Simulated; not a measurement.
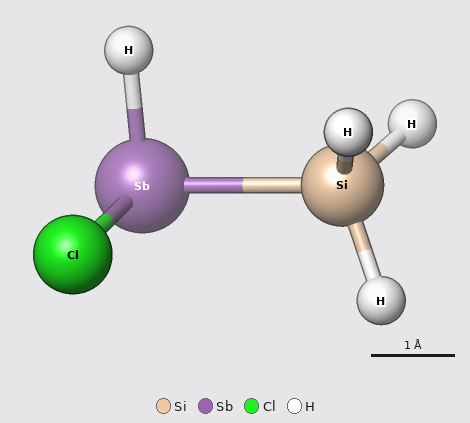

**Figure 1.** The input geometry (ball-and-stick view, seen at a tilt). Sticks mark near contacts. Bond lengths as drawn: Cl–Sb 2.37 Å, H–Sb 1.71 Å, H–Si 1.48 to 1.49 Å and Sb–Si 2.58 Å.

# SiSbH$_{4}$Cl: single-point calculation

The run: single-point calculation of SiSbH$_{4}$Cl. Method and program: RKS wB97M-V/def2-SVP.

The geometry comes from this level: PBE0-D4/def2-TZVP.

## What the program printed
```
Functional definition: wB97M-V
  name "wB97M-V"
  cite "Mardirossian & Head-Gordon, J. Chem. Phys. 144, 214110 (2016) doi:10.1063/1.4952647"
  cite "Becke, J. Chem. Phys. 107, 8554 (1997) doi:10.1063/1.475007"
  cite "Vydrov & Van Voorhis, J. Chem. Phys. 133, 244103 (2010) doi:10.1063/1.3521275"
  # Of w^i u^j: cxij and so on, Table III.
  parameter omega = 0.3/bohr
  parameter cx = 0.15
  parameter cx01 = 1.007
  parameter cx10 = 0.259
  parameter css00 = 0.443
  parameter css04 = -1.437
  parameter css10 = -4.535
  parameter css20 = -3.390
  parameter css43 = 4.278
  parameter cos00 = 1.000
  parameter cos10 = 1.358
  parameter cos20 = 2.924
  parameter cos21 = -8.812
  parameter cos60 = -1.390
  parameter cos61 = 9.142
  parameter b = 6.0
  parameter c = 0.01
  gx(w, u) = 1 - cx + cx01*u + cx10*w
  gss(w, u) = css00 + css04*u^4 + css10*w + css20*w^2 + css43*w^4*u^3
  gos(w, u) = cos00 + cos10*w + (cos20 + cos21*u)*w^2 + (cos60 + cos61*u)*w^6
  exchange = spin_sum(e_x_unif_sr(omega)*gx(b97_w, b97_u_x)) + cx*exact_x_sr(omega) + exact_x_lr(omega)
  correlation = spin_sum(e_c_pw_mod_same_spin*gss(b97_w, b97_u_same))
      + integral(e_c_pw_mod_opposite_spin*gos(b97_w_opposite, b97_u_opposite)) + vv10(b, c)
864 factors; integrals over basis functions are off by at most 1.2e-3 eV
258 factors; integrals over basis functions are off by at most 5.8e-6 eV
mean field evaluation 1: about -26993.8508 eV, gradient 1.4e1 eV
mean field evaluation 2: about -26994.2679 eV, gradient 9.7e0 eV
mean field evaluation 4: about -26994.5199 eV, gradient 9.0e-1 eV
mean field evaluation 8: about -26994.5597 eV, gradient 2.7e-2 eV
mean field evaluation 16: about -26994.5597 eV, gradient 5.1e-5 eV
mean field -26994.55972730 eV, -992.0317724084 hartree, gradient 5.1e-5 eV, S^2 0.000000; 0 other end points of the search recorded, 0 dependent functions left out
reference -26994.55976673 eV, -992.0317738577 hartree; 29, 29 occupied and 53, 53 virtual orbitals, 864 factors
Total energy: -26994.55976673 eV, -992.0317738577 hartree
```

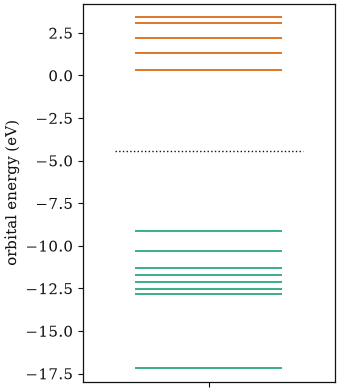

**Figure 2.** Orbital energies near the frontier; the dotted line parts filled from empty levels, and levels within 0.02 eV of each other stand side by side. Highest filled −9.13 eV, lowest empty 0.31 eV, 9.44 eV apart.

This output came from the following input.

## Input file
```yaml
crystal:
  periodic: [false, false, false]
  atoms:
    - {symbol: Si, position_ang: [-0.883457, 0.421849, -0.104180]}
    - {symbol: Sb, position_ang: [0.790584, -1.473105, 0.431339]}
    - {symbol: Cl, position_ang: [2.230625, -0.853278, -1.343046]}
    - {symbol: H, position_ang: [-1.608270, 0.065811, -1.350308]}
    - {symbol: H, position_ang: [-0.169235, 1.710141, -0.278727]}
    - {symbol: H, position_ang: [-1.859442, 0.526168, 1.014920]}
    - {symbol: H, position_ang: [1.560393, -0.465586, 1.584401]}
basis:
  gaussian: {orbitals: def2-SVP}
hamiltonian: {xc: {name: wB97M-V}}
output: {orbitals: {seedname: orbitals}}
```

Run as:
```bash
dft run in.yaml --threads 4 --pin off --events-out ev --progress --plain --max-ram 10444MiB
```

## Key numbers

```json
{"quantity": "outcome", "value": "converged"}
{"quantity": "total energy", "value": "−26994.5598 eV"}
{"quantity": "SCF solution under orbital rotations", "value": "stable"}
{"quantity": "HOMO", "value": "−9.13 eV"}
{"quantity": "LUMO", "value": "0.31 eV"}
{"quantity": "hardware", "value": "4 threads of AMD EPYC, 54 GiB of memory available, shared host"}
{"quantity": "wall time", "value": "1.6 s (CPU time 5.8 s)"}
{"quantity": "peak memory", "value": "0.38 GiB"}
```
